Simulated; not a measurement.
## Charge state −1 of Sc_Al in AlH3 (Fd-3m)

How does the lattice of AlH3 (Fd-3m) respond to Sc_Al at charge −1, and which states lie at the filling edge? The model is a cell of 64 host atoms with 1 Al taken out and 1 Sc put in.

Method: plane-wave PAW DFT, PBEsol and r2SCAN; relaxation and single points of a defect supercell at fixed charge in a uniform background.

## Step 1: The structure

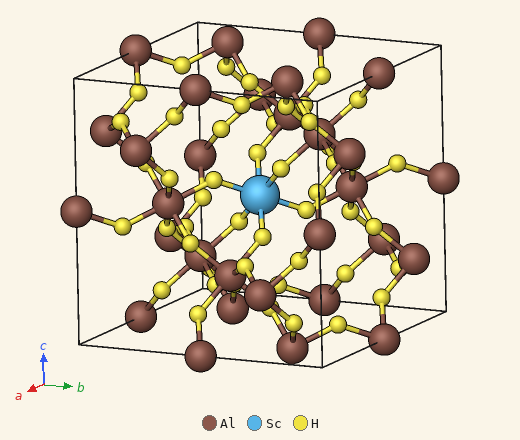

The starting structure, seen slightly off an axis (aluminium brown, scandium blue, hydrogen yellow). Some periodic images of atoms are drawn too.

The cell holds 64 atoms: 15 Al, 1 Sc and 48 H. Cell: a = 9.021 Å, b = 9.021 Å, c = 9.021 Å, α = 90.0°, β = 90.0°, γ = 90.0°. It derives from AlH3 (space group Fd-3m). Nearest the centre at fractional (0.625, 0.375, 0.375): Sc3 at 0.00 Å, H20 at 1.72 Å, H51 at 1.72 Å, H43 at 1.72 Å, H40 at 1.72 Å, H63 at 1.72 Å, H27 at 1.72 Å, Al6 at 3.19 Å. The cell carries charge −1.

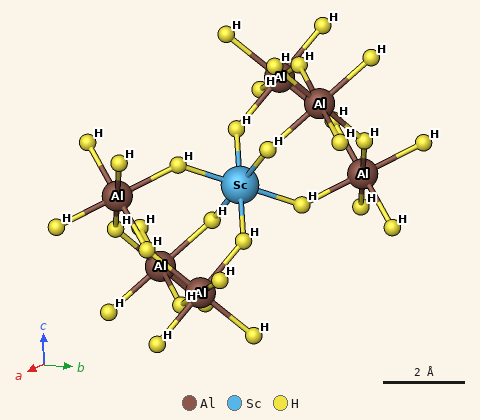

The atoms within 5 Å of the centre.

Known beforehand: the electronic dielectric constant, 3.61, and the static one, 7.73, from a response run on this crystal (DFPT, PBEsol) at that run's own cell.

The cell's shortest repeat is 9.0 Å.

The run is spin-polarised, with the moment locked to 1 μB.

## Step 2: Geometry, PBEsol

Random displacements of about 0.05 Å break the site symmetry at the start, so that the relaxation can reach a distorted minimum if there is one. Forces are taken at one point at (¼, ¼, ¼). The cell holds 1 electron more than the neutral one, with a uniform background that keeps it neutral on the whole. The electron count is odd, so at least one spin is unpaired; this run locks the moment at 1 μB.

Input file qm1_M1.relax/input.yaml:

```yaml
crystal:
  lattice:
    - [9.02102757, 0.0, 0.0]
    - [0.0, 9.02102757, 0.0]
    - [0.0, 0.0, 9.02102757]
  atoms:
    - { symbol: Al, position: [0.125, 0.375, 0.875] }
    - { symbol: Al, position: [0.125, 0.875, 0.375] }
    - { symbol: Sc, position: [0.625, 0.375, 0.375], spin: 1.0 }
    - { symbol: Al, position: [0.625, 0.875, 0.875] }
    - { symbol: Al, position: [0.375, 0.125, 0.875] }
    - { symbol: Al, position: [0.375, 0.625, 0.375] }
    - { symbol: Al, position: [0.875, 0.125, 0.375] }
    - { symbol: Al, position: [0.875, 0.625, 0.875] }
    - { symbol: Al, position: [0.375, 0.375, 0.625] }
    - { symbol: Al, position: [0.375, 0.875, 0.125] }
    - { symbol: Al, position: [0.875, 0.375, 0.125] }
    - { symbol: Al, position: [0.875, 0.875, 0.625] }
    - { symbol: Al, position: [0.125, 0.125, 0.625] }
    - { symbol: Al, position: [0.125, 0.625, 0.125] }
    - { symbol: Al, position: [0.625, 0.125, 0.125] }
    - { symbol: Al, position: [0.625, 0.625, 0.625] }
    - { symbol: H, position: [0.0, 0.0, 0.30329928] }
    - { symbol: H, position: [0.0, 0.5, 0.80329928] }
    - { symbol: H, position: [0.5, 0.0, 0.80329928] }
    - { symbol: H, position: [0.5, 0.5, 0.30329928] }
    - { symbol: H, position: [0.0, 0.0, 0.69670072] }
    - { symbol: H, position: [0.0, 0.5, 0.19670072] }
    - { symbol: H, position: [0.5, 0.0, 0.19670072] }
    - { symbol: H, position: [0.5, 0.5, 0.69670072] }
    - { symbol: H, position: [0.0, 0.30329928, 0.0] }
    - { symbol: H, position: [0.0, 0.80329928, 0.5] }
    - { symbol: H, position: [0.5, 0.30329928, 0.5] }
    - { symbol: H, position: [0.5, 0.80329928, 0.0] }
    - { symbol: H, position: [0.0, 0.19670072, 0.5] }
    - { symbol: H, position: [0.0, 0.69670072, 0.0] }
    - { symbol: H, position: [0.5, 0.19670072, 0.0] }
    - { symbol: H, position: [0.5, 0.69670072, 0.5] }
    - { symbol: H, position: [0.30329928, 0.0, 0.0] }
    - { symbol: H, position: [0.30329928, 0.5, 0.5] }
    - { symbol: H, position: [0.80329928, 0.0, 0.5] }
    - { symbol: H, position: [0.80329928, 0.5, 0.0] }
    - { symbol: H, position: [0.19670072, 0.0, 0.5] }
    - { symbol: H, position: [0.19670072, 0.5, 0.0] }
    - { symbol: H, position: [0.69670072, 0.0, 0.0] }
    - { symbol: H, position: [0.69670072, 0.5, 0.5] }
    - { symbol: H, position: [0.25, 0.25, 0.94670072] }
    - { symbol: H, position: [0.25, 0.75, 0.44670072] }
    - { symbol: H, position: [0.75, 0.25, 0.44670072] }
    - { symbol: H, position: [0.75, 0.75, 0.94670072] }
    - { symbol: H, position: [0.25, 0.25, 0.55329928] }
    - { symbol: H, position: [0.25, 0.75, 0.05329928] }
    - { symbol: H, position: [0.75, 0.25, 0.05329928] }
    - { symbol: H, position: [0.75, 0.75, 0.55329928] }
    - { symbol: H, position: [0.25, 0.44670072, 0.75] }
    - { symbol: H, position: [0.25, 0.94670072, 0.25] }
    - { symbol: H, position: [0.75, 0.44670072, 0.25] }
    - { symbol: H, position: [0.75, 0.94670072, 0.75] }
    - { symbol: H, position: [0.25, 0.05329928, 0.75] }
    - { symbol: H, position: [0.25, 0.55329928, 0.25] }
    - { symbol: H, position: [0.75, 0.05329928, 0.25] }
    - { symbol: H, position: [0.75, 0.55329928, 0.75] }
    - { symbol: H, position: [0.44670072, 0.25, 0.75] }
    - { symbol: H, position: [0.44670072, 0.75, 0.25] }
    - { symbol: H, position: [0.94670072, 0.25, 0.25] }
    - { symbol: H, position: [0.94670072, 0.75, 0.75] }
    - { symbol: H, position: [0.05329928, 0.25, 0.75] }
    - { symbol: H, position: [0.05329928, 0.75, 0.25] }
    - { symbol: H, position: [0.55329928, 0.25, 0.25] }
    - { symbol: H, position: [0.55329928, 0.75, 0.75] }
  host:
    repeats: [1, 1, 1]
    atoms:
      - { symbol: Al, position: [0.125, 0.375, 0.875] }
      - { symbol: Al, position: [0.125, 0.875, 0.375] }
      # ... 62 more atoms of the perfect host
total_charge: -1
basis:
  ecutwfc: 420
  xc_grid: 2
hamiltonian:
  xc: pbesol
kpoints:
  mp_grid: { grid: [1, 1, 1], shift: [0.25, 0.25, 0.25] }
magnetization:
  spin_polarized: true
  initial_magnetization: 1
  spin_locking: { lock_magnetization: hard }
scf:
  occupations: { method: fixed }
  max_iter: 60
output:
  forces: true
  charged_corrections:
    epsilon: 3.61
    static_epsilon: 7.73
    defect_position: [0.625, 0.375, 0.375]
relax:
  f_tol: 0.02
  max_steps: 80
  random_displacement: { amplitude: 0.05, seed: 7683 }
checkpoint:
  write: "../qm1_M1.relax.run"
  compress: false
  write_wavefunctions: true
  write_every: 100000
```

Command:

```sh
> dft run input.yaml --threads 4 --pin off --max-ram 7536MiB --backend cpu --events-out ev --progress --plain --runs-dir out
```

Numbers of over 12 decimals in the logs are rounded to 6 here.

Log:

```text
[... repeated set-up lines and file paths are left out, and long positions are rounded to six places ...]
Engine: dft, aarch64-unknown-linux-gnu
Pseudopotentials: kind: paw
Pseudopotential: Al, paw, valence charge 3, recommended cutoff 420 eV (normal), Al.paw
Pseudopotential: Sc, paw, valence charge 11, recommended cutoff 420 eV (normal), Sc.paw
Pseudopotential: H, paw, valence charge 1, recommended cutoff 420 eV (normal), H.paw
Functional definition: PBEsol
  exchange = pbesol_x
  correlation = pbesol_c
Crystal: 64 atoms, lattice volume = 734.122 Å³
Basis set: ecut = 420 eV, 14363 PW (Γ), exchange–correlation on 128×128×128 points (8 copies of the dense FFT grid, shifted against one another)
Bands: 117, of which v1, the nominal top of the filled ones, is band 53 counted from 1 (52 counted from 0)
Symmetry: 1 space group operations
k-points: 1
Non-local potential: Al, projectors of the file, l = 0: 2, l = 1: 2, l = 2: 1
Non-local potential: Sc, projectors of the file, l = 0: 3, l = 1: 2, l = 2: 3, l = 3: 1
Non-local potential: H, projectors of the file, l = 0: 2, l = 1: 1
PAW form: soft (Blöchl's): semilocal exchange-correlation on the pseudo side does not see the compensation charge
PAW frozen core: Al, regenerated for the run's functional, and the local potential with it (the file was generated under x = pbe(κ = 0.804, μ = 0.219515), c = pbe(β = 0.066725))
PAW frozen core: Sc, regenerated for the run's functional, and the local potential with it (the file was generated under x = pbe(κ = 0.804, μ = 0.219515), c = pbe(β = 0.066725))
PAW one-centre angular grid: Al, 110 points (default); XC on 64 Gauss nodes
PAW one-centre angular grid: Sc, 590 points (default); XC on 64 Gauss nodes
PAW one-centre angular grid: H, 110 points (default); XC on 64 Gauss nodes
Initial density: superposition of atomic densities (chi_scale 0.1, normalization cell, long waves kept (reshape's long-wave potential 0.06 eV rms))
Starting moments: Σ|m| = 1 μB on 1 of 64 sites
Initial wavefunctions: pseudopotential atomic-orbital guess
Functional: x = pbesol(κ = 0.804, μ = 0.123457), c = pbesol(β = 0.046)
SCF iter   1: F=—  HF=-10738.953674 eV  |F-HF|=—  |Δ(HF+E_count)|=         —  Δρ=3.86e-2 (↑3.86e-2 ↓3.79e-2)  dr2=3.61e1  dr2_m=2.51e-1  M=1.000 μB ∫|m|=1.045 μB  β_m=0.30  ethr=3.10e-3  ⟨swp⟩=4.5  Hψ=774  notcnv=0  defer=121
preconditioner: auto → Resta (q_TF=auto, 1.973 Å⁻¹)  ε∞=2.5  [insulator: Δε(μ)=0.432 eV  Ē_g=11.034 eV  n_scr=92 (ndim 8)  ℏωp=13.5 eV  f_vac=0.012  ε∞_Penn≈2.5]
spin=Collinear: Resta preconditioning applied to the charge; magnetization (m = ρ↑ − ρ↓) channel mixes plain (no charge-response kernel on spin).
SCF iter   2: F=—  HF=-10732.319836 eV  |F-HF|=—  |Δ(HF+E_count)|=    6.63e0  Δρ=2.60e-2 (↑2.60e-2 ↓2.56e-2)  dr2=1.72e1  dr2_m=1.41e-1  M=1.000 μB ∫|m|=1.052 μB  β_m=0.63  ethr=3.10e-3  ⟨swp⟩=3.0  Hψ=362  notcnv=0  defer=115
SCF iter   3: F=—  HF=-10726.205812 eV  |F-HF|=—  |Δ(HF+E_count)|=    6.11e0  Δρ=2.43e-3 (↑2.34e-3 ↓2.43e-3)  dr2=2.14e-1  dr2_m=5.79e-4  M=1.000 μB ∫|m|=1.103 μB  β_m=0.72  ethr=3.10e-3  ⟨swp⟩=2.5  Hψ=238  notcnv=0  defer=117
SCF iter   4: F=—  HF=-10726.295935 eV  |F-HF|=—  |Δ(HF+E_count)|=   9.01e-2  Δρ=2.02e-3 (↑2.02e-3 ↓9.52e-4)  dr2=1.19e-1  dr2_m=3.57e-3  M=1.000 μB ∫|m|=1.086 μB  β_m=0.68  ethr=2.04e-4  ⟨swp⟩=2.0  Hψ=369  notcnv=0  defer=122
SCF iter   5: F=—  HF=-10726.323821 eV  |F-HF|=—  |Δ(HF+E_count)|=   2.79e-2  Δρ=7.62e-4 (↑7.62e-4 ↓3.34e-4)  dr2=2.59e-2  dr2_m=6.32e-4  M=1.000 μB ∫|m|=1.093 μB  β_m=0.74  ethr=1.13e-4  ⟨swp⟩=3.0  Hψ=240  notcnv=0  defer=125
SCF iter   6: F=—  HF=-10726.333259 eV  |F-HF|=—  |Δ(HF+E_count)|=   9.44e-3  Δρ=2.30e-4 (↑2.30e-4 ↓1.33e-4)  dr2=1.90e-3  dr2_m=3.96e-5  M=1.000 μB ∫|m|=1.091 μB  β_m=0.80  ethr=2.47e-5  ⟨swp⟩=3.0  Hψ=253  notcnv=0  defer=124
SCF iter   7: F=—  HF=-10726.337498 eV  |F-HF|=—  |Δ(HF+E_count)|=   4.24e-3  Δρ=6.29e-5 (↑6.29e-5 ↓3.66e-5)  dr2=1.18e-4  dr2_m=4.89e-6  M=1.000 μB ∫|m|=1.090 μB  β_m=0.89  ethr=1.81e-6  ⟨swp⟩=2.5  Hψ=288  notcnv=0  defer=124
SCF iter   8: F=—  HF=-10726.338030 eV  |F-HF|=—  |Δ(HF+E_count)|=   5.32e-4  Δρ=1.06e-5 (↑1.06e-5 ↓8.12e-6)  dr2=3.53e-6  dr2_m=1.49e-7  M=1.000 μB ∫|m|=1.090 μB  β_m=0.92  ethr=1.12e-7  ⟨swp⟩=2.5  Hψ=228  notcnv=0  defer=125
SCF iter   9: F=-10726.338060 eV  HF=-10726.338059 eV  |F-HF|=1.29e-6  |Δ(HF+E_count)|=   2.89e-5  Δρ=2.18e-6 (↑2.18e-6 ↓1.89e-6)  dr2=1.48e-7  dr2_m=4.10e-9  M=1.000 μB ∫|m|=1.090 μB  ethr=3.36e-9  ⟨swp⟩=4.5  Hψ=459  notcnv=0
SCF 1 converged in 9 iterations: F = -10726.338060 eV  dr2 = 1.48e-7
  greatest PAW one-centre occupation: 0.998 electrons in one spin orbital (limit 2), on the Sc atom at site 2 (counted from 0), in its partial waves of l = 0
relax step   1: F+E_penalty+E_count = -10726.33805995 eV  Δ(F+E_penalty+E_count) = +0.000e0 eV  max|allowed force component| = 2.244e0 eV/Å  Δτ_max = 0.0000 Å  (9 SCF iters, dr2 threshold 1.00e-5 eV, accepted)
[... the SCF cycles and remarks between the steps are left out from here to the last step ...]
relax step   2: F+E_penalty+E_count = -10728.13995312 eV  Δ(F+E_penalty+E_count) = -1.802e0 eV  max|allowed force component| = 4.234e-1 eV/Å  Δτ_max = 0.1996 Å  (6 SCF iters, dr2 threshold 1.00e-4 eV, accepted)
relax step   3: F+E_penalty+E_count = -10728.28759243 eV  Δ(F+E_penalty+E_count) = -1.476e-1 eV  max|allowed force component| = 5.512e-2 eV/Å  Δτ_max = 0.1150 Å  (6 SCF iters, dr2 threshold 1.12e-5 eV, accepted)
relax step   4: F+E_penalty+E_count = -10728.29277763 eV  Δ(F+E_penalty+E_count) = -5.185e-3 eV  max|allowed force component| = 3.557e-2 eV/Å  Δτ_max = 0.0367 Å  (8 SCF iters, accepted)
relax step   5: F+E_penalty+E_count = -10728.29400988 eV  Δ(F+E_penalty+E_count) = -1.232e-3 eV  max|allowed force component| = 2.138e-2 eV/Å  Δτ_max = 0.0278 Å  (6 SCF iters, accepted)
relax step   6: F+E_penalty+E_count = -10728.29536836 eV  Δ(F+E_penalty+E_count) = -1.358e-3 eV  max|allowed force component| = 1.459e-2 eV/Å  Δτ_max = 0.0384 Å  (7 SCF iters, accepted)
relax step   7: F+E_penalty+E_count = -10728.29665718 eV  Δ(F+E_penalty+E_count) = -1.289e-3 eV  max|allowed force component| = 1.870e-2 eV/Å  Δτ_max = 0.0377 Å  (7 SCF iters, accepted)
relax step   8: F+E_penalty+E_count = -10728.29885304 eV  Δ(F+E_penalty+E_count) = -2.196e-3 eV  max|allowed force component| = 2.776e-2 eV/Å  Δτ_max = 0.0445 Å  (7 SCF iters, accepted)
relax step   9: F+E_penalty+E_count = -10728.30171200 eV  Δ(F+E_penalty+E_count) = -2.859e-3 eV  max|allowed force component| = 2.929e-2 eV/Å  Δτ_max = 0.0457 Å  (7 SCF iters, dr2 threshold 7.71e-7 eV, accepted)
[...]
relax step  14: F+E_penalty+E_count = -10728.37169996 eV  Δ(F+E_penalty+E_count) = -3.351e-2 eV  max|allowed force component| = 1.011e-1 eV/Å  Δτ_max = 0.1948 Å  (7 SCF iters, dr2 threshold 4.19e-6 eV, accepted)
relax step  15: F+E_penalty+E_count = -10728.39123789 eV  Δ(F+E_penalty+E_count) = -1.954e-2 eV  max|allowed force component| = 1.501e-1 eV/Å  Δτ_max = 0.1947 Å  (7 SCF iters, dr2 threshold 9.83e-6 eV, accepted)
relax step  16: F+E_penalty+E_count = -10728.38682391 eV  Δ(F+E_penalty+E_count) = +4.414e-3 eV  max|allowed force component| = 8.087e-2 eV/Å  Δτ_max = 0.1107 Å  (6 SCF iters, dr2 threshold 2.16e-5 eV, rejected (line search))
SCF iter   1: F=—  HF=-10728.409331 eV  |F-HF|=—  |Δ(HF+E_count)|=         —  Δρ=1.40e-3 (↑1.37e-3 ↓1.40e-3)  dr2=4.00e-2  dr2_m=8.03e-5  M=1.000 μB ∫|m|=1.112 μB  β_m=0.30  ethr=3.80e-4  ⟨swp⟩=4.0  Hψ=469  notcnv=0  defer=117
SCF iter   2: F=—  HF=-10728.403652 eV  |F-HF|=—  |Δ(HF+E_count)|=   5.68e-3  Δρ=9.85e-4 (↑9.67e-4 ↓9.85e-4)  dr2=1.96e-2  dr2_m=4.84e-5  M=1.000 μB ∫|m|=1.112 μB  β_m=0.65  ethr=3.81e-5  ⟨swp⟩=1.0  Hψ=250  notcnv=0  defer=115
SCF iter   3: F=—  HF=-10728.398392 eV  |F-HF|=—  |Δ(HF+E_count)|=   5.26e-3  Δρ=8.08e-5 (↑8.08e-5 ↓4.52e-5)  dr2=1.69e-4  dr2_m=5.34e-6  M=1.000 μB ∫|m|=1.112 μB  β_m=0.63  ethr=1.87e-5  ⟨swp⟩=2.0  Hψ=183  notcnv=0  defer=123
SCF iter   4: F=—  HF=-10728.398393 eV  |F-HF|=—  |Δ(HF+E_count)|=   5.06e-7  Δρ=4.01e-5 (↑4.01e-5 ↓2.19e-5)  dr2=4.11e-5  dr2_m=1.40e-6  M=1.000 μB ∫|m|=1.112 μB  β_m=0.60  ethr=1.61e-7  ⟨swp⟩=2.0  Hψ=229  notcnv=0  defer=120
SCF iter   5: F=—  HF=-10728.398613 eV  |F-HF|=—  |Δ(HF+E_count)|=   2.20e-4  Δρ=1.48e-5 (↑1.48e-5 ↓8.40e-6)  dr2=4.28e-6  dr2_m=2.78e-7  M=1.000 μB ∫|m|=1.112 μB  β_m=0.77  ethr=3.92e-8  ⟨swp⟩=2.0  Hψ=222  notcnv=0  defer=114
SCF iter   6: F=—  HF=-10728.398615 eV  |F-HF|=—  |Δ(HF+E_count)|=   1.66e-6  Δρ=4.78e-6 (↑4.78e-6 ↓2.42e-6)  dr2=3.88e-7  dr2_m=3.16e-8  M=1.000 μB ∫|m|=1.112 μB  β_m=0.85  ethr=4.08e-9  ⟨swp⟩=2.0  Hψ=224  notcnv=0  defer=114
iter 7 did not close the SCF: its close was put off for a magnetic moment that had not settled (scf_convergence_deferred on its scf_iter line)
SCF iter   7: F=-10728.398615 eV  HF=-10728.398615 eV  |F-HF|=1.68e-8  |Δ(HF+E_count)|=   2.46e-7  Δρ=1.07e-6 (↑1.07e-6 ↓5.65e-7)  dr2=2.35e-8  dr2_m=1.56e-9  M=1.000 μB ∫|m|=1.112 μB  β_m=0.92  ethr=9.52e-11  ⟨swp⟩=4.0  Hψ=513  notcnv=0
SCF iter   8: F=-10728.398615 eV  HF=-10728.398615 eV  |F-HF|=1.36e-9  |Δ(HF+E_count)|=   2.36e-8  Δρ=1.60e-7 (↑1.60e-7 ↓1.33e-7)  dr2=1.19e-9  dr2_m=1.66e-11  M=1.000 μB ∫|m|=1.112 μB  ethr=2.24e-11  ⟨swp⟩=1.5  Hψ=467  notcnv=0
SCF 17 converged in 8 iterations: F = -10728.398615 eV  dr2 = 1.19e-9
relax step  17: F+E_penalty+E_count = -10728.39861493 eV  Δ(F+E_penalty+E_count) = -7.377e-3 eV  max|allowed force component| = 1.988e-2 eV/Å  Δτ_max = 0.0553 Å  (8 SCF iters, accepted)
NSCF: frozen V_eff on 1 k-points
the band table was solved once a step of the walk had ended and its energy, with any forces and stress, was formed, with the checks that follow a solve (1735 applications of the Hamiltonian). They found nothing against the state; [...]
SCF converged after 8 iterations
Stability checked in part: among states of this total moment the steps that led to this state did not find it unstable. No probe was made; neither looks for a lower state of another moment (fixed_total_moment; see scf.lower_state_search)
Magnetization: 1.0000 μB (53.0000 up, 52.0000 down)
Absolute magnetization: 1.1108 μB (∫|ρ↑−ρ↓|, with the PAW one-centre terms)
Spin contamination: 0.0024 ħ² per cell (⟨S²⟩ above its minimum at these occupations)
Per-site moments (μB) at R_I (Å): [(0.000834973, 0.707592), (0.000847372, 0.707836), (0.278466, 0.797137), [... 61 left out ...]
Free energy (F): -10728.398615 eV
Harris-Foulkes:  -10728.398615 eV  (|F-HF|=1.36e-9)
Internal energy: -10728.398615 eV  (E = F + TS)
E sigma→0 (E₀):  -10728.398615 eV
Fermi energy:    2.480585 (↑ 2.480585, ↓ -0.367993) eV
--- Per-component energies (eV) ---
  E_band       = -602.982948
  E_kinetic    = 1293.808201
  E_local      = -3157.617501  (includes V_loc(G=0)·N_el)
  E_nonlocal   = 301.847346
  E_hartree    = 1145.795475
  E_xc         = -1128.334207
  E_vxc        = -1131.346172  (∫ρ·V_xc dr)
  E_paw        = -7777.430703  (= ΣΔE_a)
  E_vpaw       = -201.205397  (= ΣTr[D̂ρ^β])
  E_aug_tail   = -0.060286  (compensation charges beyond the density's cutoff)
  E_ewald      = -1406.823051
  E_core_change = 0.416110  (= ΣΔE_core)
  E_smearing   = -0.000000  (= −TS)
  E_closure    = -0.000000  (closes the sum)
  E_deformation_potential = -7.679297  (in the stress; not in F)
  Σ components = -10728.398615   (vs F -10728.398615, Δ=0.00e0)
--- Forces (eV/Å), atoms counted from 1 ---
  atom   1  Al     0.00345609     0.00807083    -0.00126811
  atom   2  Al     0.00839520    -0.00338328     0.00629368
  atom   3  Sc     0.01480727    -0.00820006     0.01161393
  [... 2 atoms left out ...]
  atom   6  Al    -0.00034062    -0.01136565     0.00940694
  [... 4 atoms left out ...]
  atom  11  Al    -0.01062616     0.00428650     0.01376548
  [... 3 atoms left out ...]
  atom  15  Al     0.01338629    -0.00444901    -0.00404547
  [... 4 atoms left out ...]
  atom  20  H     -0.00420165    -0.00348525    -0.00278257
  [... 6 atoms left out ...]
  atom  27  H     -0.00340044     0.00321644    -0.00226276
  [... 12 atoms left out ...]
  atom  40  H     -0.01371892     0.00281881     0.00005274
  [... 2 atoms left out ...]
  atom  43  H     -0.00043691    -0.00419982    -0.00005361
  [... 7 atoms left out ...]
  atom  51  H     -0.00604646     0.00013550    -0.00409600
  [... 11 atoms left out ...]
  atom  63  H     -0.00143878     0.00332854    -0.00248564
  [... 1 atom left out ...]
  max |Σ_I F_I| component: 8.69e-6 eV/Å
--- Charged-cell corrections in eV (Makov–Payne, q = -1.000 e, ε = 7.730) ---
  F (periodic)     = -10728.398615  (uncorrected; the corrections below are reported, never added to it)
  E_corr1          = +0.292948  (monopole, q²α_M/2εL)
  F Makov-Payne    = -10728.105667  (F + E_corr1; no measured alignment; for a localised charge, not one spread in a band: unchecked)
  no potential alignment in this run, which stands beside a crystal: run the host's input off dft write-host-input, and read the two finished runs by dft place-levels (neither reads a slab, a wire or a sheet, whose cell leaves a vacuum)
--- Band table (eV) ---
  k-point 0 ↑: bands = ["-47.1156", "-25.9785", "-25.9165", "-25.8791", [... 109 left out ...] "9.5539", "9.6013", "9.6280", "9.7691"]
  k-point 0 ↓: bands = ["-46.7340", "-25.8258", "-25.4559", "-25.3011", [... 109 left out ...] "9.5952", "9.6279", "9.6468", "9.7949"]
--- Relaxed structure (17 steps of the walk, 16 accepted, 0 SCFs on fresh bases) ---
  F+E_penalty+E_count = -10728.39861493 eV   max|allowed force component| = 1.988e-2 eV/Å
  atoms:
    - { symbol: Al, position: [0.118331, 0.377929, 0.860981] }
    - { symbol: Al, position: [0.116596, 0.862415, 0.376633] }
    - { symbol: Sc, position: [0.606288, 0.380661, 0.377766] }
    [... 2 atoms left out ...]
    - { symbol: Al, position: [0.392730, 0.631961, 0.361820] }
    [... 4 atoms left out ...]
    - { symbol: Al, position: [0.873229, 0.370813, 0.127004] }
    [... 3 atoms left out ...]
    - { symbol: Al, position: [0.613037, 0.136321, 0.133850] }
    [... 4 atoms left out ...]
    - { symbol: H, position: [0.538296, 0.557051, 0.272931] }
    [... 6 atoms left out ...]
    - { symbol: H, position: [0.537733, 0.272626, 0.552119] }
    [... 12 atoms left out ...]
    - { symbol: H, position: [0.709024, 0.515405, 0.511997] }
    [... 2 atoms left out ...]
    - { symbol: H, position: [0.777331, 0.266210, 0.450049] }
    [... 7 atoms left out ...]
    - { symbol: H, position: [0.777515, 0.451427, 0.262864] }
    [... 11 atoms left out ...]
    - { symbol: H, position: [0.508004, 0.247139, 0.242117] }
    [... 1 atom left out ...]
```

Elapsed: 99 s, on 4 threads of Arm Neoverse V1, shared host; peak memory 1.2 GiB; 6.4 min of CPU time.

[end of part 1 of 2]

[Logs are printed without paths, hosts, clocks, repeated set-up lines and the standing remarks that a program may print on its own settings, such as how far it seeks lower states.]

[Hosts, paths, dates, database ids (printed as entryN), source tags and the programs' standing remarks are cut or masked in the printed files.]

[A defect's name tells the site on which it was built; relaxed atoms can leave that site.]

[For some hosts the program warned that the k-mesh of the response run may be too coarse for force constants and the static dielectric constant; such warnings are not shown here.]
